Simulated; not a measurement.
## Geometry relaxation, with input and output: Ti2C (part 1 of 3)

The run: geometry relaxation of Ti2C (slab, 15 atoms in the cell). Method and program: DFT PBE, scalar-relativistic, plane waves, PAW, no spin polarisation.

The structure derives from a Materials Project entry. It belongs to a series of runs on one base structure; here: (1 0 1) slab, atoms relaxed. Figures and captions count atoms from 1; the log counts them from 0 in places.

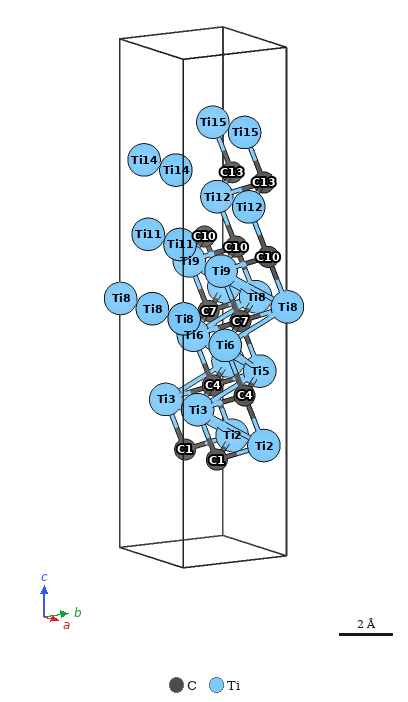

*The structure as given in the input (ball-and-stick view of the 2 × 1 repeat of the cell, with the vacuum cut short, seen slightly off an axis; atoms are numbered from 1 in the order of the input). An atom can appear more than once, as a periodic image.*

## Input
```yaml
crystal:
  lattice:
    - [3.083514435, 0.0, 0.0]
    - [-1.5417572175, 4.9087090377, 0.0]
    - [0.0, 0.0, 27.4617916403]
  atoms:
    - { symbol: C, position: [0.2746625176, 0.5493250353, 0.2731067258] }
    - { symbol: Ti, position: [0.9051877392, 0.8103754784, 0.2974624956] }
    - { symbol: Ti, position: [0.1934623313, 0.3869246626, 0.3443794197] }
    - { symbol: C, position: [0.8239875529, 0.6479751058, 0.3687351894] }
    - { symbol: Ti, position: [0.4545127745, 0.9090255489, 0.3930909592] }
    - { symbol: Ti, position: [0.7427873666, 0.4855747331, 0.4400078833] }
    - { symbol: C, position: [0.3733125881, 0.7466251763, 0.4643636531] }
    - { symbol: Ti, position: [0.0038378097, 0.0076756194, 0.4887194228] }
    - { symbol: Ti, position: [0.2921124018, 0.5842248036, 0.5356363469] }
    - { symbol: C, position: [0.9226376234, 0.8452752468, 0.5599921167] }
    - { symbol: Ti, position: [0.553162845, 0.1063256899, 0.5843478864] }
    - { symbol: Ti, position: [0.8414374371, 0.6828748741, 0.6312648106] }
    - { symbol: C, position: [0.4719626586, 0.9439253173, 0.6556205803] }
    - { symbol: Ti, position: [0.1024878802, 0.2049757604, 0.67997635] }
    - { symbol: Ti, position: [0.3907624723, 0.7815249446, 0.7268932742] }
basis:
  ecutwfc: 420
kpoints:
  mp_grid: { grid: [12, 7, 1] }
hamiltonian:
  xc: pbe
scf:
  occupations: { method: gaussian, width: 0.1 }
output:
  forces: true
  eigenvalues: true
  write_density: true
  write_potential: true
  elf: true
  volumetric_format: npy
relax:
  adjacent_minimum: "off"
  f_tol: 0.02
  max_steps: 60
efield:
  axis: 3
  dipole_correction: true
  ramp_width: 0.04
```

Machine: 2 threads of Arm Neoverse V1, 24 GiB of memory available, shared host.

Launch command:
```bash
dft run input.yaml --threads 2 --pin off --max-ram 5120MiB --backend cpu --events-out ev --progress --plain --runs-dir out
```

## The program's output
```
Warning: crystal.symmetry: narrowed to the stabiliser of the k-point mesh — unitary ops 2 → 1; excluded 1 operation that carries a point of the 12×7×1 mesh (shift [0, 0, 0]) off the mesh (the run samples exactly the mesh kpoints.mp_grid names, as under crystal.symmetry.detect: false, and its converged state has the mesh's symmetry, not the crystal's; ε∞, the Born charges and the force constants of a linear response (`dielectric:` by the response, `phonons.method: dfpt`) are averaged over those of the crystal's operations that the state keeps within a tolerance, where `mesh_tensors`, `unaveraged_element` or `gamma_mean_max_change_ev_ang2` stands beside them; a row that `dielectric.field_direction` solves alone is averaged likewise, with nothing beside; a Γ-centred mesh of equal divisions is mapped onto itself by every operation and keeps the whole group, as does a half-shifted one under kpoints.further_shifts: images)
Engine: dft, aarch64-unknown-linux-gnu
Pseudopotentials: kind: paw
Pseudopotential: C, paw, valence charge 4, recommended cutoff 420 eV (normal), C.paw
Pseudopotential: Ti, paw, valence charge 12, recommended cutoff 420 eV (normal), Ti.paw
Functional definition: PBE
  parameter kappa = 0.804
  parameter beta = 0.06672455060314922
  exchange = pbe_x(kappa = kappa, mu = beta*pi^2/3)
  correlation = pbe_c(beta = beta)
Crystal: 15 atoms, lattice volume = 415.664 Å³
Basis set: ecut = 420 eV, 8143 PW (Γ), exchange–correlation on 48×72×384 points (8 copies of the dense FFT grid, shifted against one another)
Bands: 85, of which v1, the nominal top of the filled ones, is band 70 counted from 1 (69 counted from 0)
Symmetry: 1 space group operations
k-points: 43 of 84 (time reversal used)
Non-local potential: C, projectors of the file, l = 0: 2, l = 1: 2, l = 2: 1
Non-local potential: Ti, projectors of the file, l = 0: 3, l = 1: 2, l = 2: 3, l = 3: 1
PAW form: soft (Blöchl's): semilocal exchange-correlation on the pseudo side does not see the compensation charge
PAW one-centre angular grid: C, 110 points (default); XC on 64 Gauss nodes
PAW one-centre angular grid: Ti, 590 points (default); XC on 64 Gauss nodes
Initial density: superposition of atomic densities (neutral atoms: chi_scale 0, normalization atom), corrected by the library's trained network
Initial wavefunctions: pseudopotential atomic-orbital guess
Functional: x = pbe(κ = 0.804, μ = 0.2195149727645171), c = pbe(β = 0.06672455060314922)
SCF iter   1: F=—  HF=-26254.536321 eV  |F-HF|=—  |Δ(HF+E_count)|=         —  Δρ=5.99e-3  dr2=4.15e-1  ethr=1.77e-3  p=0.180 e·Å  D=7.85e-2 V/Å  ΔV_dip=-2.16 eV  dr2_dipole=2.47e-2  V_vac-E_F(+/−)=3.36/5.52 eV  ⟨swp⟩=8.4  Hψ=16688  notcnv=0
efield: sawtooth ramp at fractional position 0.9800 (placed from the atoms, in the widest stretch of the axis that holds none; the zero of the levels goes with the place), width 0.0400; the density the first Hamiltonian is built on has a dipole p = 0.180 e·Å; the dipole correction subtracts the counter field D = 7.85e-2 V/Å, which shifts the + side's vacuum level by -2.16 eV against the − side's; the planar-averaged density in the ramp window peaks in size at 7.3e-5 e/Å³
preconditioner: auto → LDOS  [metal: Δε(μ)=0.005 eV  Ē_g=4.575 eV  σ=0.100 eV  W_gap=0.03  n_scr=80 (ndim 8)  ℏωp=14.1 eV  f_vac=0.452  D(μ)=10.03/eV (n_scr^D=48)  β→1.0]
SCF iter   2: F=—  HF=-26254.537772 eV  |F-HF|=—  |Δ(HF+E_count)|=   1.45e-3  Δρ=4.40e-3  dr2=1.61e-1  ethr=2.96e-4  p=0.169 e·Å  D=7.35e-2 V/Å  ΔV_dip=-2.02 eV  dr2_dipole=3.90e-5  V_vac-E_F(+/−)=3.33/5.34 eV  ⟨swp⟩=2.0  Hψ=5928  notcnv=0  defer=221
SCF iter   3: F=—  HF=-26254.519745 eV  |F-HF|=—  |Δ(HF+E_count)|=   1.80e-2  Δρ=1.77e-3  dr2=2.36e-2  ethr=1.15e-4  p=0.171 e·Å  D=7.45e-2 V/Å  ΔV_dip=-2.05 eV  dr2_dipole=9.73e-4  V_vac-E_F(+/−)=3.33/5.37 eV  ⟨swp⟩=2.0  Hψ=5148  notcnv=0  defer=221
SCF iter   4: F=—  HF=-26254.516946 eV  |F-HF|=—  |Δ(HF+E_count)|=   2.80e-3  Δρ=3.65e-4  dr2=1.48e-3  ethr=1.68e-5  p=0.170 e·Å  D=7.41e-2 V/Å  ΔV_dip=-2.03 eV  dr2_dipole=1.60e-4  V_vac-E_F(+/−)=3.34/5.37 eV  ⟨swp⟩=2.0  Hψ=4726  notcnv=0  defer=221
SCF iter   5: F=—  HF=-26254.517159 eV  |F-HF|=—  |Δ(HF+E_count)|=   2.13e-4  Δρ=1.79e-4  dr2=2.49e-4  ethr=1.06e-6  p=0.169 e·Å  D=7.34e-2 V/Å  ΔV_dip=-2.02 eV  dr2_dipole=1.73e-5  V_vac-E_F(+/−)=3.35/5.37 eV  ⟨swp⟩=2.5  Hψ=6194  notcnv=0  defer=88
SCF iter   6: F=—  HF=-26254.517165 eV  |F-HF|=—  |Δ(HF+E_count)|=   5.14e-6  Δρ=5.94e-5  dr2=2.36e-5  ethr=1.78e-7  p=0.168 e·Å  D=7.32e-2 V/Å  ΔV_dip=-2.01 eV  dr2_dipole=4.72e-7  V_vac-E_F(+/−)=3.36/5.37 eV  ⟨swp⟩=2.0  Hψ=4714  notcnv=0  defer=88
SCF iter   7: F=-26254.517169 eV  HF=-26254.517171 eV  |F-HF|=2.17e-6  |Δ(HF+E_count)|=   6.86e-6  Δρ=3.31e-5  dr2=6.11e-6  ethr=7.14e-9  p=0.168 e·Å  D=7.31e-2 V/Å  ΔV_dip=-2.01 eV  dr2_dipole=5.90e-9  V_vac-E_F(+/−)=3.36/5.37 eV  ⟨swp⟩=25.6  Hψ=39510  notcnv=0
SCF 1 converged in 7 iterations: F = -26254.517169 eV  dr2 = 6.11e-6
  greatest PAW one-centre occupation: 0.999 electrons in one spin orbital (limit 2), on the Ti atom at site 4 (counted from 0), in its partial waves of l = 0
relax step   1: F+E_penalty+E_count = -26254.51716919 eV  Δ(F+E_penalty+E_count) = +0.000e0 eV  max|allowed force component| = 3.021e0 eV/Å  Δτ_max = 0.0000 Å  (7 SCF iters, dr2 threshold 1.00e-5 eV, accepted)
Initial density: handed on by an earlier stage of this run
Initial wavefunctions: those handed on with the density
iter 1 solved again at ethr=8.27e-4 eV; its pass at ethr=3.10e-3 eV (dr2=1.16e0 eV) is discarded
SCF iter   1: F=—  HF=-26255.212774 eV  |F-HF|=—  |Δ(HF+E_count)|=         —  Δρ=9.68e-3  dr2=1.32e0  ethr=8.27e-4  p=0.168 e·Å  D=7.31e-2 V/Å  ΔV_dip=-2.01 eV  dr2_dipole=4.26e-1  V_vac-E_F(+/−)=3.40/5.41 eV  ⟨swp⟩=1.0  Hψ=11803  notcnv=0  defer=181
efield: sawtooth ramp at fractional position 0.9800 (handed on by an earlier solve), width 0.0400; the density the first Hamiltonian is built on has a dipole p = 0.168 e·Å; the dipole correction subtracts the counter field D = 7.31e-2 V/Å, which shifts the + side's vacuum level by -2.01 eV against the − side's; the planar-averaged density in the ramp window peaks in size at 4.1e-6 e/Å³
eigensolver tolerance schedule calibrated: the retry pair's looser diagonalisation under-reported the residual by θ = 0.12 (0.22/decade); ethr = c·dr2/N_el runs at the constant in force after the calibration composes with the one it found (an armed cap, an earlier calibration), c = 2.1e-2
preconditioner: auto → LDOS  [metal: Δε(μ)=0.002 eV  Ē_g=4.628 eV  σ=0.100 eV  W_gap=0.01  n_scr=80 (ndim 8)  ℏωp=14.1 eV  f_vac=0.459  D(μ)=10.49/eV (n_scr^D=52)  β→1.0]
SCF iter   2: F=—  HF=-26255.156991 eV  |F-HF|=—  |Δ(HF+E_count)|=   5.58e-2  Δρ=6.54e-3  dr2=2.82e-1  ethr=2.01e-4  p=0.085 e·Å  D=3.69e-2 V/Å  ΔV_dip=-1.01 eV  dr2_dipole=4.07e-3  V_vac-E_F(+/−)=3.41/4.42 eV  ⟨swp⟩=3.0  Hψ=8170  notcnv=0  defer=181
SCF iter   3: F=—  HF=-26255.098485 eV  |F-HF|=—  |Δ(HF+E_count)|=   5.85e-2  Δρ=2.16e-3  dr2=3.98e-2  ethr=4.28e-5  p=0.110 e·Å  D=4.78e-2 V/Å  ΔV_dip=-1.31 eV  dr2_dipole=7.28e-3  V_vac-E_F(+/−)=3.50/4.81 eV  ⟨swp⟩=3.0  Hψ=8222  notcnv=0  defer=246
SCF iter   4: F=—  HF=-26255.092640 eV  |F-HF|=—  |Δ(HF+E_count)|=   5.85e-3  Δρ=5.52e-4  dr2=2.70e-3  ethr=6.04e-6  p=0.104 e·Å  D=4.51e-2 V/Å  ΔV_dip=-1.24 eV  dr2_dipole=3.04e-4  V_vac-E_F(+/−)=3.53/4.77 eV  ⟨swp⟩=3.0  Hψ=7208  notcnv=0  defer=232
SCF iter   5: F=—  HF=-26255.092430 eV  |F-HF|=—  |Δ(HF+E_count)|=   2.09e-4  Δρ=1.28e-4  dr2=1.30e-4  ethr=4.09e-7  p=0.100 e·Å  D=4.36e-2 V/Å  ΔV_dip=-1.20 eV  dr2_dipole=2.91e-6  V_vac-E_F(+/−)=3.54/4.74 eV  ⟨swp⟩=3.0  Hψ=7292  notcnv=0  defer=232
SCF iter   6: F=-26255.092488 eV  HF=-26255.092486 eV  |F-HF|=2.17e-6  |Δ(HF+E_count)|=   5.56e-5  Δρ=6.97e-5  dr2=3.77e-5  ethr=1.52e-8  p=0.099 e·Å  D=4.33e-2 V/Å  ΔV_dip=-1.19 eV  dr2_dipole=4.50e-8  V_vac-E_F(+/−)=3.55/4.74 eV  ⟨swp⟩=23.1  Hψ=37922  notcnv=0
SCF 2 converged in 6 iterations: F = -26255.092488 eV  dr2 = 3.77e-5
relax step   2: F+E_penalty+E_count = -26255.09248818 eV  Δ(F+E_penalty+E_count) = -5.753e-1 eV  max|allowed force component| = 1.271e0 eV/Å  Δτ_max = 0.1947 Å  (6 SCF iters, dr2 threshold 1.00e-4 eV, accepted)
SCF iter   1: F=—  HF=-26255.249937 eV  |F-HF|=—  |Δ(HF+E_count)|=         —  Δρ=7.34e-3  dr2=7.20e-1  ethr=2.96e-3  p=0.099 e·Å  D=4.33e-2 V/Å  ΔV_dip=-1.19 eV  dr2_dipole=8.45e-2  V_vac-E_F(+/−)=3.57/4.76 eV  ⟨swp⟩=3.2  Hψ=6649  notcnv=0  defer=250
efield: sawtooth ramp at fractional position 0.9800 (handed on by an earlier solve), width 0.0400; the density the first Hamiltonian is built on has a dipole p = 0.099 e·Å; the dipole correction subtracts the counter field D = 4.33e-2 V/Å, which shifts the + side's vacuum level by -1.19 eV against the − side's; the planar-averaged density in the ramp window peaks in size at 2.0e-6 e/Å³
preconditioner: auto → LDOS  [metal: Δε(μ)=0.018 eV  Ē_g=4.711 eV  σ=0.100 eV  W_gap=0.10  n_scr=80 (ndim 8)  ℏωp=14.1 eV  f_vac=0.464  D(μ)=10.91/eV (n_scr^D=60)  β→1.0]
SCF iter   2: F=—  HF=-26255.236430 eV  |F-HF|=—  |Δ(HF+E_count)|=   1.35e-2  Δρ=6.53e-3  dr2=3.15e-1  ethr=5.14e-4  p=0.065 e·Å  D=2.84e-2 V/Å  ΔV_dip=-0.78 eV  dr2_dipole=4.01e-3  V_vac-E_F(+/−)=3.51/4.29 eV  ⟨swp⟩=2.3  Hψ=5766  notcnv=0  defer=243
SCF iter   3: F=—  HF=-26255.177776 eV  |F-HF|=—  |Δ(HF+E_count)|=   5.87e-2  Δρ=1.74e-3  dr2=2.10e-2  ethr=2.25e-4  p=0.082 e·Å  D=3.55e-2 V/Å  ΔV_dip=-0.97 eV  dr2_dipole=1.12e-3  V_vac-E_F(+/−)=3.56/4.53 eV  ⟨swp⟩=2.1  Hψ=5157  notcnv=0  defer=243
SCF iter   4: F=—  HF=-26255.174741 eV  |F-HF|=—  |Δ(HF+E_count)|=   3.03e-3  Δρ=4.28e-4  dr2=1.87e-3  ethr=1.50e-5  p=0.082 e·Å  D=3.57e-2 V/Å  ΔV_dip=-0.98 eV  dr2_dipole=3.45e-4  V_vac-E_F(+/−)=3.57/4.55 eV  ⟨swp⟩=2.3  Hψ=5862  notcnv=0  defer=237
SCF iter   5: F=—  HF=-26255.174745 eV  |F-HF|=—  |Δ(HF+E_count)|=   3.91e-6  Δρ=1.50e-4  dr2=2.22e-4  ethr=1.34e-6  p=0.080 e·Å  D=3.49e-2 V/Å  ΔV_dip=-0.96 eV  dr2_dipole=3.46e-5  V_vac-E_F(+/−)=3.58/4.54 eV  ⟨swp⟩=2.0  Hψ=4673  notcnv=0  defer=237
SCF iter   6: F=-26255.174758 eV  HF=-26255.174772 eV  |F-HF|=1.41e-5  |Δ(HF+E_count)|=   2.69e-5  Δρ=6.66e-5  dr2=3.07e-5  ethr=7.14e-8  p=0.080 e·Å  D=3.47e-2 V/Å  ΔV_dip=-0.95 eV  dr2_dipole=6.16e-7  V_vac-E_F(+/−)=3.59/4.54 eV  ⟨swp⟩=22.9  Hψ=38412  notcnv=0
SCF 3 converged in 6 iterations: F = -26255.174758 eV  dr2 = 3.07e-5
  Residual-converged pass: ⟨swp⟩=1.0  Hψ=3828  notcnv=0  max |occ|·‖R‖ = 7.0e-9 eV (tolerance 1.0e-8 eV)  dr2=3.07e-5  dr2_onsite=1.09e-6  max |Δocc| = 7.9e-11
relax step   3: F+E_penalty+E_count = -26255.17475777 eV  Δ(F+E_penalty+E_count) = -8.227e-2 eV  max|allowed force component| = 5.104e-1 eV/Å  Δτ_max = 0.0764 Å  (6 SCF iters, dr2 threshold 1.00e-4 eV, accepted)
SCF iter   1: F=—  HF=-26255.197782 eV  |F-HF|=—  |Δ(HF+E_count)|=         —  Δρ=2.41e-3  dr2=7.90e-2  ethr=7.19e-4  p=0.080 e·Å  D=3.47e-2 V/Å  ΔV_dip=-0.95 eV  dr2_dipole=1.32e-2  V_vac-E_F(+/−)=3.58/4.53 eV  ⟨swp⟩=2.0  Hψ=5582  notcnv=0  defer=256
efield: sawtooth ramp at fractional position 0.9800 (handed on by an earlier solve), width 0.0400; the density the first Hamiltonian is built on has a dipole p = 0.080 e·Å; the dipole correction subtracts the counter field D = 3.47e-2 V/Å, which shifts the + side's vacuum level by -0.95 eV against the − side's; the planar-averaged density in the ramp window peaks in size at 3.0e-6 e/Å³
preconditioner: auto → LDOS  [metal: Δε(μ)=0.005 eV  Ē_g=4.641 eV  σ=0.100 eV  W_gap=0.03  n_scr=80 (ndim 8)  ℏωp=14.1 eV  f_vac=0.462  D(μ)=10.66/eV (n_scr^D=60)  β→1.0]
SCF iter   2: F=—  HF=-26255.195324 eV  |F-HF|=—  |Δ(HF+E_count)|=   2.46e-3  Δρ=2.01e-3  dr2=2.93e-2  ethr=5.64e-5  p=0.086 e·Å  D=3.74e-2 V/Å  ΔV_dip=-1.03 eV  dr2_dipole=2.22e-4  V_vac-E_F(+/−)=3.59/4.62 eV  ⟨swp⟩=2.0  Hψ=5444  notcnv=0  defer=252
SCF iter   3: F=—  HF=-26255.190988 eV  |F-HF|=—  |Δ(HF+E_count)|=   4.34e-3  Δρ=6.97e-4  dr2=4.05e-3  ethr=2.09e-5  p=0.081 e·Å  D=3.53e-2 V/Å  ΔV_dip=-0.97 eV  dr2_dipole=9.99e-5  V_vac-E_F(+/−)=3.59/4.56 eV  ⟨swp⟩=2.0  Hψ=5014  notcnv=0  defer=252
SCF iter   4: F=—  HF=-26255.190476 eV  |F-HF|=—  |Δ(HF+E_count)|=   5.12e-4  Δρ=9.58e-5  dr2=1.43e-4  ethr=2.89e-6  p=0.081 e·Å  D=3.54e-2 V/Å  ΔV_dip=-0.97 eV  dr2_dipole=2.69e-5  V_vac-E_F(+/−)=3.58/4.56 eV  ⟨swp⟩=2.2  Hψ=4856  notcnv=0  defer=252
SCF iter   5: F=-26255.190458 eV  HF=-26255.190467 eV  |F-HF|=8.91e-6  |Δ(HF+E_count)|=   9.22e-6  Δρ=3.88e-5  dr2=1.28e-5  ethr=3.00e-8  p=0.082 e·Å  D=3.56e-2 V/Å  ΔV_dip=-0.98 eV  dr2_dipole=2.73e-6  V_vac-E_F(+/−)=3.58/4.56 eV  ⟨swp⟩=20.7  Hψ=37809  notcnv=0
SCF 4 converged in 5 iterations: F = -26255.190458 eV  dr2 = 1.28e-5
  Residual-converged pass: ⟨swp⟩=1.0  Hψ=3828  notcnv=0  max |occ|·‖R‖ = 7.1e-9 eV (tolerance 1.0e-8 eV)  dr2=1.28e-5  dr2_onsite=2.60e-7  max |Δocc| = 5.2e-11
```

Run time: the PBE relaxation behind this (15 atoms in its input) took 13 min of wall time on 2 threads of Arm Neoverse V1. The machine was shared, so the time is rough. The program was a development build.
